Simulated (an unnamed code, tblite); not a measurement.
# FeMe2 (C2H6Fe): which spin state is lowest

Aim: set other spin states of FeMe2 (C2H6Fe) against its quintet, on many levels of theory.

Method: as each input shows; program: unnamed code, Gaussian basis.

Levels to be run: singlet, relaxed (GFN1-xTB, GFN2-xTB, PBE0-D4/def2-TZVP, PBE-D4/def2-TZVP, r2SCAN-D4/def2-TZVP, LC-ωPBE/def2-TZVP, B97M-V/def2-TZVP, B2PLYP/def2-TZVP, BHLYP-D4/def2-TZVP, HSE06-D4/def2-TZVP, PBE+5HF/def2-TZVP, PBE+10HF/def2-TZVP, PBE+15HF/def2-TZVP, PBE+35HF/def2-TZVP, PBE+50HF/def2-TZVP, HF/STO-3G); triplet, relaxed (GFN1-xTB, GFN2-xTB, PBE0-D4/def2-TZVP, PBE-D4/def2-TZVP, r2SCAN-D4/def2-TZVP, LC-ωPBE/def2-TZVP, B97M-V/def2-TZVP, B2PLYP/def2-TZVP, BHLYP-D4/def2-TZVP, HSE06-D4/def2-TZVP, PBE+5HF/def2-TZVP, PBE+10HF/def2-TZVP, PBE+15HF/def2-TZVP, PBE+35HF/def2-TZVP, PBE+50HF/def2-TZVP, HF/STO-3G, RPA/def2-TZVP); the quintet's energies come from earlier runs.

2 further runs of the same task are left out: 1 for a known fault of the program, 1 that didn't finish.

## Step 1: The structure

The geometry is that of the quintet, from an earlier relaxation (PBE0-D4/def2-TZVP).

9 atoms, charge 0, spin multiplicity 5.

Atoms are counted from 1 here; the program's logs count them from 0.

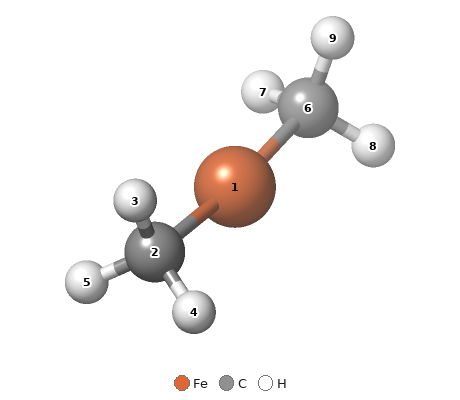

The structure; iron orange, carbon grey, hydrogen white; atoms are numbered from 1 in the order of the file.

Formally the metal is d6. No spin-orbit coupling is included.

## Step 2: Relaxing the singlet

Input file in.yaml:

```yaml
crystal:
  periodic: [false, false, false]
  atoms:
    - {symbol: Fe, position_ang: [0.058387, -0.098331, 0.000109]}
    - {symbol: C, position_ang: [0.002842, -0.002061, 2.025331]}
    - {symbol: H, position_ang: [-0.119544, 1.030644, 2.371946]}
    - {symbol: H, position_ang: [0.920968, -0.387027, 2.484474]}
    - {symbol: H, position_ang: [-0.830239, -0.580826, 2.442121]}
    - {symbol: C, position_ang: [0.002176, -0.006555, -2.025317]}
    - {symbol: H, position_ang: [-0.963890, -0.344166, -2.419783]}
    - {symbol: H, position_ang: [0.773797, -0.629058, -2.493115]}
    - {symbol: H, position_ang: [0.155502, 1.017380, -2.385755]}
basis:
  gaussian: {orbitals: def2-TZVP}
hamiltonian: {xc: pbe0, dispersion: d4}
scf: {lower_state_search: "off"}
output: {orbitals: {seedname: orbitals}}
relax: {f_tol: 0.02, max_steps: 100}
```

Command:

```console
$ dft run in.yaml --threads 4 --pin off --events-out ev --progress --plain --max-ram 3916MiB
```

Standard output, cut to the lines that bear on the results:

```text
Functional definition: PBE0
  name "PBE0"
  cite "Adamo & Barone, J. Chem. Phys. 110, 6158 (1999) doi:10.1063/1.478522"
  cite "Perdew, Burke & Ernzerhof, Phys. Rev. Lett. 77, 3865 (1996) doi:10.1103/PhysRevLett.77.3865"
  parent pbe
[...]
1155 factors; their error is unknown
[...]
mean field -36546.48520467 eV, -1343.0585591741 hartree, gradient 1.3e-6 eV, S^2 0.000000; 0 other end points of the search recorded, 0 dependent functions left out
[...]
reference -36546.48524069 eV, -1343.0585604978 hartree; 22, 22 occupied and 121, 121 virtual orbitals, 1155 factors
[...]
Atom 3 at     0.682915    -0.392274     2.401823 Å, force    -0.000002    -0.000703     0.000558 eV/Å
Atom 4 at    -0.996958    -0.378972     1.809196 Å, force    -0.000603     0.002190    -0.001149 eV/Å
Atom 5 at    -0.022945    -0.014173    -1.632588 Å, force     0.001751     0.000067     0.002354 eV/Å
Atom 6 at    -1.042923    -0.386677    -1.768386 Å, force    -0.000461    -0.000636     0.000601 eV/Å
Atom 7 at     0.618827    -0.488615    -2.401375 Å, force     0.000891     0.000037    -0.000965 eV/Å
Atom 8 at    -0.017983     1.066115    -1.809280 Å, force    -0.002203    -0.000216     0.001418 eV/Å
Dipole moment:     0.278149    -0.188473    -0.000042 e Å
Checks for a lower state left out: stability, starts, cluster_reference, orbital_swaps, neighbouring_geometries, increment
```

Wall time 31 s (4 threads of Arm Neoverse V2, shared host).

Along the way: (the energy doesn't fall at every step)

| step | energy from step 1 (eV) | largest force component (eV/Å) |
| --- | --- | --- |
| 1 | 0.0000 | 0.4546 |
| 2 | -0.0202 | 0.2334 |
| 3 | -0.0148 | 0.7546 |
| 4 | -0.0543 | 0.4948 |
| 5 | -0.2005 | 1.2079 |
| 6 | -0.5029 | 0.8527 |
| 7 | -0.7745 | 0.7337 |
| 8 | -0.9671 | 0.6068 |
| 9 | -1.0975 | 0.4116 |
| 10 | -1.1624 | 0.1746 |
| 11 | -1.1923 | 0.1143 |
| 12 | -1.1980 | 0.1563 |
| 13 | -1.2009 | 0.0303 |
| 14 | -1.2011 | 0.0035 |

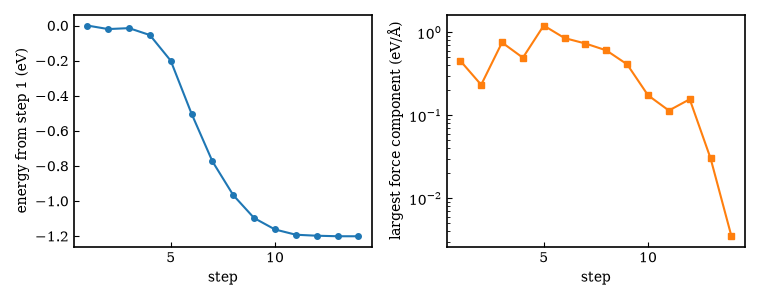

Energy and force, step by step.

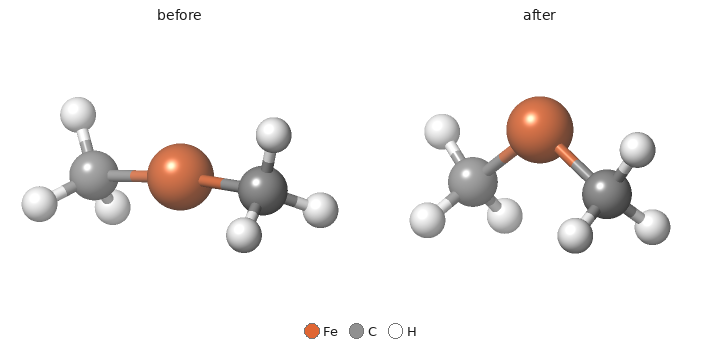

Before and after, at one scale.

Close pairs (by a distance rule), those that changed most:

| bond | before (Å) | after (Å) | change (Å) |
| --- | --- | --- | --- |
| Fe1–C6 | 2.028 | 1.905 | -0.123 |
| Fe1–C2 | 2.028 | 1.906 | -0.123 |
| C6–H8 | 1.096 | 1.108 | +0.012 |
| C2–H4 | 1.096 | 1.108 | +0.012 |
| C6–H7 | 1.097 | 1.094 | -0.002 |
| C2–H5 | 1.097 | 1.095 | -0.002 |
| C2–H3 | 1.096 | 1.094 | -0.002 |
| C6–H9 | 1.096 | 1.095 | -0.002 |

## Step 3: Singlet, first pass, PBE0-D4/def2-SVP

start.molden holds the orbitals of an earlier run on this state, given as this run's starting guess.

Input file in.yaml:

```yaml
crystal:
  periodic: [false, false, false]
  atoms:
    - {symbol: Fe, position_ang: [0.803847, -0.544672, 0.000103]}
    - {symbol: C, position_ang: [0.004225, 0.026914, 1.632630]}
    - {symbol: H, position_ang: [-0.029005, 1.112354, 1.767888]}
    - {symbol: H, position_ang: [0.682915, -0.392274, 2.401823]}
    - {symbol: H, position_ang: [-0.996958, -0.378972, 1.809196]}
    - {symbol: C, position_ang: [-0.022945, -0.014173, -1.632588]}
    - {symbol: H, position_ang: [-1.042923, -0.386677, -1.768386]}
    - {symbol: H, position_ang: [0.618827, -0.488615, -2.401375]}
    - {symbol: H, position_ang: [-0.017983, 1.066115, -1.809280]}
basis:
  gaussian: {orbitals: def2-SVP, initial_orbitals: start.molden}
hamiltonian: {xc: pbe0, dispersion: d4}
output: {orbitals: {seedname: orbitals}}
```

Launched as before.

Standard output, cut to the lines that bear on the results:

```text
Functional definition: PBE0
  name "PBE0"
  cite "Adamo & Barone, J. Chem. Phys. 110, 6158 (1999) doi:10.1063/1.478522"
  cite "Perdew, Burke & Ernzerhof, Phys. Rev. Lett. 77, 3865 (1996) doi:10.1103/PhysRevLett.77.3865"
  parent pbe
[...]
1092 factors; their error is unknown
[...]
mean field -36540.33634308 eV, -1342.8325926788 hartree, gradient 1.0e-5 eV, S^2 0.000000; 5 other end points of the search recorded, 0 dependent functions left out
reference -36540.33638322 eV, -1342.8325941538 hartree; 22, 22 occupied and 67, 67 virtual orbitals, 1092 factors
Total energy: -36540.44644142 eV, -1342.8366387179 hartree
```

Wall time 4 s (4 threads of Arm Neoverse V2, shared host).

From the report: HOMO -5.64 eV, LUMO -1.89 eV.

## Step 4: Singlet, GFN1-xTB

Tight binding, by tblite at 300 K electronic temperature and without a spin-polarisation term:

```python
tblite.interface.Calculator('GFN1-xTB', numbers, positions, charge=0, uhf=0).singlepoint()
```

Energy -281.0241 eV, HOMO -10.19 eV, LUMO -9.71 eV.

## Step 5: Singlet, GFN2-xTB

Tight binding, by tblite at 300 K electronic temperature and without a spin-polarisation term:

```python
tblite.interface.Calculator('GFN2-xTB', numbers, positions, charge=0, uhf=0).singlepoint()
```

Energy -281.3498 eV, HOMO -7.63 eV, LUMO -6.78 eV.

## Step 6: Singlet, PBE0-D4/def2-TZVP

in.yaml, as its differences from that of step 3:

```diff
@@ -13,4 +13,5 @@
 basis:
-  gaussian: {orbitals: def2-SVP, initial_orbitals: start.molden}
+  gaussian: {orbitals: def2-TZVP, initial_orbitals: start.molden}
 hamiltonian: {xc: pbe0, dispersion: d4}
+scf: {omitted_lower_state_checks: [starts]}
 output: {orbitals: {seedname: orbitals}}
```

Same command.

Standard output, cut to the lines that bear on the results:

```text
Functional definition: PBE0
  name "PBE0"
  cite "Adamo & Barone, J. Chem. Phys. 110, 6158 (1999) doi:10.1063/1.478522"
  cite "Perdew, Burke & Ernzerhof, Phys. Rev. Lett. 77, 3865 (1996) doi:10.1103/PhysRevLett.77.3865"
  parent pbe
[...]
1155 factors; their error is unknown
[...]
mean field -36547.67515313 eV, -1343.1022889734 hartree, gradient 1.7e-6 eV, S^2 0.000000; 0 other end points of the search recorded, 0 dependent functions left out
reference -36547.67518752 eV, -1343.1022902374 hartree; 22, 22 occupied and 121, 121 virtual orbitals, 1155 factors
Total energy: -36547.78524572 eV, -1343.1063348015 hartree
Checks for a lower state left out: starts
```

Run time: 3.6 s. Hardware: 4 threads of Arm Neoverse V2, shared host.

From the report: HOMO -5.90 eV, LUMO -2.24 eV.

## Step 7: Singlet, PBE-D4/def2-TZVP

in.yaml, as its differences from that of step 6:

```diff
@@ -14,3 +14,3 @@
   gaussian: {orbitals: def2-TZVP, initial_orbitals: start.molden}
-hamiltonian: {xc: pbe0, dispersion: d4}
+hamiltonian: {xc: pbe, dispersion: d4}
 scf: {omitted_lower_state_checks: [starts]}
```

Launched as before.

Standard output, cut to the lines that bear on the results:

```text
Functional definition: PBE
  name "PBE"
  cite "Perdew, Burke & Ernzerhof, Phys. Rev. Lett. 77, 3865 (1996) doi:10.1103/PhysRevLett.77.3865"
  parent pbe
[...]
1060 factors; their error is unknown
[...]
mean field -36547.75565316 eV, -1343.1052472949 hartree, gradient 3.3e-6 eV, S^2 0.000000; 0 other end points of the search recorded, 0 dependent functions left out
reference -36547.75570131 eV, -1343.1052490647 hartree; 22, 22 occupied and 121, 121 virtual orbitals, 1060 factors
Total energy: -36547.88697576 eV, -1343.1100733118 hartree
Checks for a lower state left out: starts
```

Wall time 1.8 s (4 threads of Arm Neoverse V2, shared host).

From the report: HOMO -3.91 eV, LUMO -4.32 eV. Doubts: an empty level lies below a filled one.

## Step 8: Singlet, r2SCAN-D4/def2-TZVP

in.yaml, as its differences from that of step 7:

```diff
@@ -14,3 +14,3 @@
   gaussian: {orbitals: def2-TZVP, initial_orbitals: start.molden}
-hamiltonian: {xc: pbe, dispersion: d4}
+hamiltonian: {xc: r2scan, dispersion: d4}
 scf: {omitted_lower_state_checks: [starts]}
```

Same command.

Standard output, cut to the lines that bear on the results:

```text
Functional definition: r2SCAN
  name "r2SCAN"
  cite "Furness, Kaplan, Ning, Perdew & Sun, J. Phys. Chem. Lett. 11, 8208 (2020) doi:10.1021/acs.jpclett.0c02405"
  cite "Furness, Kaplan, Ning, Perdew & Sun, J. Phys. Chem. Lett. 11, 9248 (2020) doi:10.1021/acs.jpclett.0c03077"
  parent r2scan
[...]
1060 factors; their error is unknown
[...]
mean field -36555.03127667 eV, -1343.3726215276 hartree, gradient 7.3e-6 eV, S^2 0.000000; 0 other end points of the search recorded, 0 dependent functions left out
reference -36555.03129107 eV, -1343.3726220566 hartree; 22, 22 occupied and 121, 121 virtual orbitals, 1060 factors
Total energy: -36555.06275956 eV, -1343.3737785024 hartree
Checks for a lower state left out: starts
```

Run time: 5.5 s. Hardware: 4 threads of Arm Neoverse V2, shared host.

Report: HOMO -4.28 eV, LUMO -3.84 eV.

## Step 9: Singlet, LC-ωPBE/def2-TZVP

in.yaml, as its differences from that of step 8:

```diff
@@ -14,3 +14,3 @@
   gaussian: {orbitals: def2-TZVP, initial_orbitals: start.molden}
-hamiltonian: {xc: r2scan, dispersion: d4}
+hamiltonian: {xc: {name: LC-wPBE}}
 scf: {omitted_lower_state_checks: [starts]}
```

The command is unchanged.

Standard output, cut to the lines that bear on the results:

```text
Functional definition: LC-wPBE
  name "LC-wPBE"
  cite "Vydrov & Scuseria, J. Chem. Phys. 125, 234109 (2006) doi:10.1063/1.2409292"
  cite "Heyd & Scuseria, J. Chem. Phys. 120, 7274 (2004) doi:10.1063/1.1668634"
  cite "Ernzerhof & Perdew, J. Chem. Phys. 109, 3313 (1998) doi:10.1063/1.476928"
  cite "Perdew, Burke & Ernzerhof, Phys. Rev. Lett. 77, 3865 (1996) doi:10.1103/PhysRevLett.77.3865"
  parent pbe
[...]
1060 factors; their error is unknown
331 factors; integrals over basis functions are off by at most 2.7e-5 eV
[...]
mean field -36550.14586886 eV, -1343.1930861019 hartree, gradient 4.3e-6 eV, S^2 0.000000; 0 other end points of the search recorded, 0 dependent functions left out
reference -36550.14586887 eV, -1343.1930861022 hartree; 22, 22 occupied and 121, 121 virtual orbitals, 1060 factors
Total energy: -36550.14586887 eV, -1343.1930861022 hartree
Checks for a lower state left out: starts
```

Wall time 3.5 s (4 threads of Arm Neoverse V2, shared host).

HOMO -8.61 eV, LUMO 0.17 eV.

## Step 10: Singlet, B97M-V/def2-TZVP

in.yaml, as its differences from that of step 9:

```diff
@@ -14,3 +14,3 @@
   gaussian: {orbitals: def2-TZVP, initial_orbitals: start.molden}
-hamiltonian: {xc: {name: LC-wPBE}}
+hamiltonian: {xc: {name: B97M-V}}
 scf: {omitted_lower_state_checks: [starts]}
```

The command is unchanged.

Standard output, cut to the lines that bear on the results:

```text
Functional definition: B97M-V
  name "B97M-V"
  cite "Mardirossian & Head-Gordon, J. Chem. Phys. 142, 074111 (2015) doi:10.1063/1.4907719"
  cite "Becke, J. Chem. Phys. 107, 8554 (1997) doi:10.1063/1.475007"
  cite "Vydrov & Van Voorhis, J. Chem. Phys. 133, 244103 (2010) doi:10.1063/1.3521275"
  # Of w^i u^j: cxij and so on, Table III.
[...]
  gx(w, u) = cx00 + cx01*u + cx02*u^2 + (cx10 + cx11*u)*w
[...]
      + integral(e_c_pw_mod_opposite_spin*gos(b97_w_opposite, b97_u_opposite)) + vv10(b, c)
[...]
1060 factors; their error is unknown
[...]
mean field -36549.36504535 eV, -1343.1643913671 hartree, gradient 4.2e-6 eV, S^2 0.000000; 0 other end points of the search recorded, 0 dependent functions left out
reference -36549.36511340 eV, -1343.1643938678 hartree; 22, 22 occupied and 121, 121 virtual orbitals, 1060 factors
Total energy: -36549.36511340 eV, -1343.1643938678 hartree
Checks for a lower state left out: starts
```

Wall time 11 s (4 threads of Arm Neoverse V2, shared host).

HOMO -4.50 eV, LUMO -3.62 eV.

## Step 11: Singlet, B2PLYP/def2-TZVP

in.yaml, as its differences from that of step 10:

```diff
@@ -14,4 +14,3 @@
   gaussian: {orbitals: def2-TZVP, initial_orbitals: start.molden}
-hamiltonian: {xc: {name: B97M-V}}
+hamiltonian: {xc: {name: B2PLYP}}
 scf: {omitted_lower_state_checks: [starts]}
-output: {orbitals: {seedname: orbitals}}
```

The command is unchanged.

Standard output, cut to the lines that bear on the results:

```text
Functional definition: B2PLYP
  name "B2PLYP"
  cite "Grimme, J. Chem. Phys. 124, 034108 (2006) doi:10.1063/1.2148954"
  cite "Becke, Phys. Rev. A 38, 3098 (1988) doi:10.1103/PhysRevA.38.3098"
  cite "Lee, Yang & Parr, Phys. Rev. B 37, 785 (1988) doi:10.1103/PhysRevB.37.785"
[...]
1133 factors; integrals over basis functions are off by at most 1.2e-3 eV
[...]
7 core orbitals not correlated: weight in the atoms' cores, before any rotation towards them, 1.000 or more for the frozen orbitals, at most 0.000 for the correlated occupied ones
reference -36540.50550599 eV, -1342.8388093011 hartree; 15, 15 occupied and 121, 121 virtual orbitals, 1133 factors
second order -30.48779324 eV of doubles, -0.00000000 eV of singles
Total energy: -36548.73721017 eV, -1343.1413188499 hartree
Checks for a lower state left out: starts
```

It took 3.6 s on 4 threads of Arm Neoverse V2, shared host.

 Doubts: restricted state is unstable towards broken spin symmetry.

## Step 12: Singlet, BHLYP-D4/def2-TZVP

in.yaml, as its differences from that of step 11:

```diff
@@ -14,3 +14,4 @@
   gaussian: {orbitals: def2-TZVP, initial_orbitals: start.molden}
-hamiltonian: {xc: {name: B2PLYP}}
+hamiltonian: {xc: {name: BHLYP}, dispersion: d4}
 scf: {omitted_lower_state_checks: [starts]}
+output: {orbitals: {seedname: orbitals}}
```

The command is unchanged.

Standard output, cut to the lines that bear on the results:

```text
Functional definition: BHLYP
  name "BHLYP"
  cite "Becke, J. Chem. Phys. 98, 1372 (1993) doi:10.1063/1.464304"
  cite "Becke, Phys. Rev. A 38, 3098 (1988) doi:10.1103/PhysRevA.38.3098"
  cite "Lee, Yang & Parr, Phys. Rev. B 37, 785 (1988) doi:10.1103/PhysRevB.37.785"
[...]
1273 factors; their error is unknown
[...]
mean field -36553.59457378 eV, -1343.3198236700 hartree, gradient 8.7e-6 eV, S^2 0.000000; 0 other end points of the search recorded, 0 dependent functions left out
reference -36553.59475429 eV, -1343.3198303037 hartree; 22, 22 occupied and 121, 121 virtual orbitals, 1273 factors
Total energy: -36553.75831132 eV, -1343.3258409137 hartree
Checks for a lower state left out: starts
```

It took 4.2 s on 4 threads of Arm Neoverse V2, shared host.

From the report: HOMO -8.11 eV, LUMO -0.90 eV.

## Step 13: Singlet, HSE06-D4/def2-TZVP

in.yaml, as its differences from that of step 12:

```diff
@@ -14,3 +14,3 @@
   gaussian: {orbitals: def2-TZVP, initial_orbitals: start.molden}
-hamiltonian: {xc: {name: BHLYP}, dispersion: d4}
+hamiltonian: {xc: hse06, dispersion: d4}
 scf: {omitted_lower_state_checks: [starts]}
```

Same command.

Standard output, cut to the lines that bear on the results:

```text
Functional definition: HSE06
  name "HSE06"
  cite "Heyd, Scuseria & Ernzerhof, J. Chem. Phys. 118, 8207 (2003) doi:10.1063/1.1564060"
  cite "Krukau, Vydrov, Izmaylov & Scuseria, J. Chem. Phys. 125, 224106 (2006) doi:10.1063/1.2404663"
  cite "Heyd & Scuseria, J. Chem. Phys. 120, 7274 (2004) doi:10.1063/1.1668634"
  cite "Ernzerhof & Perdew, J. Chem. Phys. 109, 3313 (1998) doi:10.1063/1.476928"
[...]
1155 factors; their error is unknown
89 factors; integrals over basis functions are off by at most 3.2e-7 eV
[...]
mean field -36547.35852230 eV, -1343.0906530051 hartree, gradient 8.0e-6 eV, S^2 0.000000; 0 other end points of the search recorded, 0 dependent functions left out
reference -36547.35856813 eV, -1343.0906546895 hartree; 22, 22 occupied and 121, 121 virtual orbitals, 1155 factors
Total energy: -36547.46109933 eV, -1343.0944226416 hartree
Checks for a lower state left out: starts
```

Wall time 3.6 s (4 threads of Arm Neoverse V2, shared host).

Report: HOMO -5.49 eV, LUMO -2.63 eV.

## Step 14: Singlet, PBE+5HF/def2-TZVP

in.yaml, as its differences from that of step 13:

```diff
@@ -14,3 +14,3 @@
   gaussian: {orbitals: def2-TZVP, initial_orbitals: start.molden}
-hamiltonian: {xc: hse06, dispersion: d4}
+hamiltonian: {xc: {text: "exchange = 0.95*pbe_x + 0.05*exact_x\ncorrelation = pbe_c"}}
 scf: {omitted_lower_state_checks: [starts]}
```

The command is unchanged.

Standard output, cut to the lines that bear on the results:

```text
Functional definition: unnamed
[...]
1060 factors; their error is unknown
[...]
mean field -36547.69720789 eV, -1343.1030994710 hartree, gradient 1.1e-5 eV, S^2 0.000000; 0 other end points of the search recorded, 0 dependent functions left out
reference -36547.69725325 eV, -1343.1031011380 hartree; 22, 22 occupied and 121, 121 virtual orbitals, 1060 factors
Total energy: -36547.69725325 eV, -1343.1031011380 hartree
Checks for a lower state left out: starts
```

Run time: 1.9 s. Hardware: 4 threads of Arm Neoverse V2, shared host.

Report: HOMO -4.28 eV, LUMO -3.89 eV.

## Step 15: Singlet, PBE+10HF/def2-TZVP

in.yaml, as its differences from that of step 14:

```diff
@@ -14,3 +14,3 @@
   gaussian: {orbitals: def2-TZVP, initial_orbitals: start.molden}
-hamiltonian: {xc: {text: "exchange = 0.95*pbe_x + 0.05*exact_x\ncorrelation = pbe_c"}}
+hamiltonian: {xc: {text: "exchange = 0.90*pbe_x + 0.10*exact_x\ncorrelation = pbe_c"}}
 scf: {omitted_lower_state_checks: [starts]}
```

Same command.

Standard output, cut to the lines that bear on the results:

```text
Functional definition: unnamed
[...]
1081 factors; their error is unknown
[...]
mean field -36547.66034391 eV, -1343.1017447449 hartree, gradient 2.2e-6 eV, S^2 0.000000; 0 other end points of the search recorded, 0 dependent functions left out
reference -36547.66038640 eV, -1343.1017463063 hartree; 22, 22 occupied and 121, 121 virtual orbitals, 1081 factors
Total energy: -36547.66038640 eV, -1343.1017463063 hartree
Checks for a lower state left out: starts
```

Run time: 3.1 s. Hardware: 4 threads of Arm Neoverse V2, shared host.

HOMO -4.66 eV, LUMO -3.46 eV.

## Step 16: Singlet, PBE+15HF/def2-TZVP

in.yaml, as its differences from that of step 15:

```diff
@@ -14,3 +14,3 @@
   gaussian: {orbitals: def2-TZVP, initial_orbitals: start.molden}
-hamiltonian: {xc: {text: "exchange = 0.90*pbe_x + 0.10*exact_x\ncorrelation = pbe_c"}}
+hamiltonian: {xc: {text: "exchange = 0.85*pbe_x + 0.15*exact_x\ncorrelation = pbe_c"}}
 scf: {omitted_lower_state_checks: [starts]}
```

Same command.

Standard output, cut to the lines that bear on the results:

```text
Functional definition: unnamed
[...]
1115 factors; their error is unknown
[...]
mean field -36547.64488263 eV, -1343.1011765531 hartree, gradient 9.0e-6 eV, S^2 0.000000; 0 other end points of the search recorded, 0 dependent functions left out
reference -36547.64492230 eV, -1343.1011780111 hartree; 22, 22 occupied and 121, 121 virtual orbitals, 1115 factors
Total energy: -36547.64492230 eV, -1343.1011780111 hartree
Checks for a lower state left out: starts
```

Run time: 3 s. Hardware: 4 threads of Arm Neoverse V2, shared host.

From the report: HOMO -5.06 eV, LUMO -3.04 eV.

## Step 17: Singlet, PBE+35HF/def2-TZVP

in.yaml, as its differences from that of step 16:

```diff
@@ -14,3 +14,3 @@
   gaussian: {orbitals: def2-TZVP, initial_orbitals: start.molden}
-hamiltonian: {xc: {text: "exchange = 0.85*pbe_x + 0.15*exact_x\ncorrelation = pbe_c"}}
+hamiltonian: {xc: {text: "exchange = 0.65*pbe_x + 0.35*exact_x\ncorrelation = pbe_c"}}
 scf: {omitted_lower_state_checks: [starts]}
```

Same command.

Standard output, cut to the lines that bear on the results:

```text
Functional definition: unnamed
[...]
1221 factors; their error is unknown
[...]
mean field -36547.78442667 eV, -1343.1063047021 hartree, gradient 1.2e-5 eV, S^2 0.000000; 0 other end points of the search recorded, 0 dependent functions left out
reference -36547.78445600 eV, -1343.1063057800 hartree; 22, 22 occupied and 121, 121 virtual orbitals, 1221 factors
Total energy: -36547.78445600 eV, -1343.1063057800 hartree
Checks for a lower state left out: starts
```

It took 3.6 s on 4 threads of Arm Neoverse V2, shared host.

HOMO -6.79 eV, LUMO -1.55 eV.

## Step 18: Singlet, PBE+50HF/def2-TZVP

in.yaml, as its differences from that of step 17:

```diff
@@ -14,3 +14,3 @@
   gaussian: {orbitals: def2-TZVP, initial_orbitals: start.molden}
-hamiltonian: {xc: {text: "exchange = 0.65*pbe_x + 0.35*exact_x\ncorrelation = pbe_c"}}
+hamiltonian: {xc: {text: "exchange = 0.50*pbe_x + 0.50*exact_x\ncorrelation = pbe_c"}}
 scf: {omitted_lower_state_checks: [starts]}
```

Launched as before.

Standard output, cut to the lines that bear on the results:

```text
Functional definition: unnamed
[...]
1273 factors; their error is unknown
[...]
mean field -36548.08958302 eV, -1343.1175189911 hartree, gradient 1.0e-5 eV, S^2 0.000000; 0 other end points of the search recorded, 0 dependent functions left out
reference -36548.08960508 eV, -1343.1175198017 hartree; 22, 22 occupied and 121, 121 virtual orbitals, 1273 factors
Total energy: -36548.08960508 eV, -1343.1175198017 hartree
Checks for a lower state left out: starts
```

It took 3.8 s on 4 threads of Arm Neoverse V2, shared host.

HOMO -8.12 eV, LUMO -0.78 eV.

[end of part 1 of 3]
